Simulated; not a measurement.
# BN: gap against strain, [001]

BN in the cubic space group F4̄3m, a = 3.609 Å. The plane perpendicular to [001] was stretched or squeezed and the cell left free along [001], as in a thin film on a substrate; bands by the unnamed code with r²SCAN. The gap is that between the band edges, searched over the whole zone.

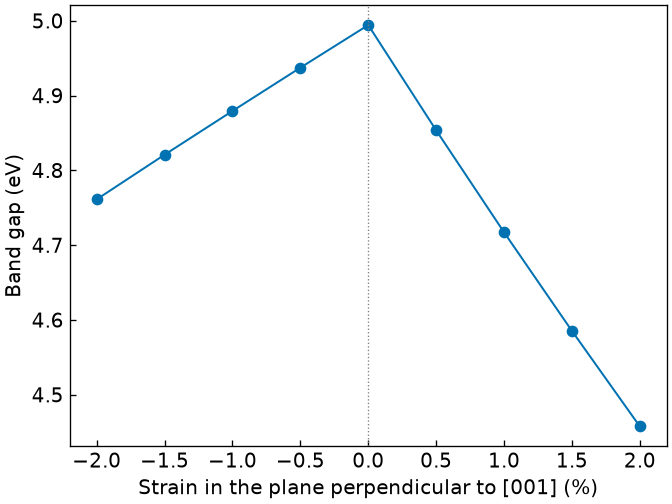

The gap is widest in the unstrained crystal, 4.99 eV, and narrows whichever way it is strained, by about 114 meV per percent of compression and 281 meV per percent of stretching at first. Band edges that are degenerate in the cubic crystal split under strain of either sign, which is why the gap has a peak at rest. r²SCAN as a rule gives gaps that are too small; their change with strain is more reliable. BN usually takes another structure.

Unless a measurement is named, the values are calculated.

Measured cost of this study's runs, whether or not they are used above (unnamed code, r2SCAN, BN, 2 atoms, k-mesh 8×8×8, cutoff 500 eV), all on 4 threads of Arm Neoverse V2, shared host:

| run | dense mesh | runs | wall time |
| --- | --- | --- | --- |
| SCF | – | 17 | 0.41 to 3.4 s each |
| cell relaxation | – | 2 | 1.1 to 1.3 s each |
| SCF, dense-mesh levels and bands, from a saved state | 16×16×16 | 1 | 0.86 s |
| SCF and states at listed k-points, from a saved state | – | 17 | 0.57 to 1.2 s each |
| SCF, dense-mesh levels and bands, from a saved state | 12×12×12 | 8 | 1.1 to 1.2 s each |

Each time is that of one step. Some steps read the files of earlier runs, which need not all be listed here.
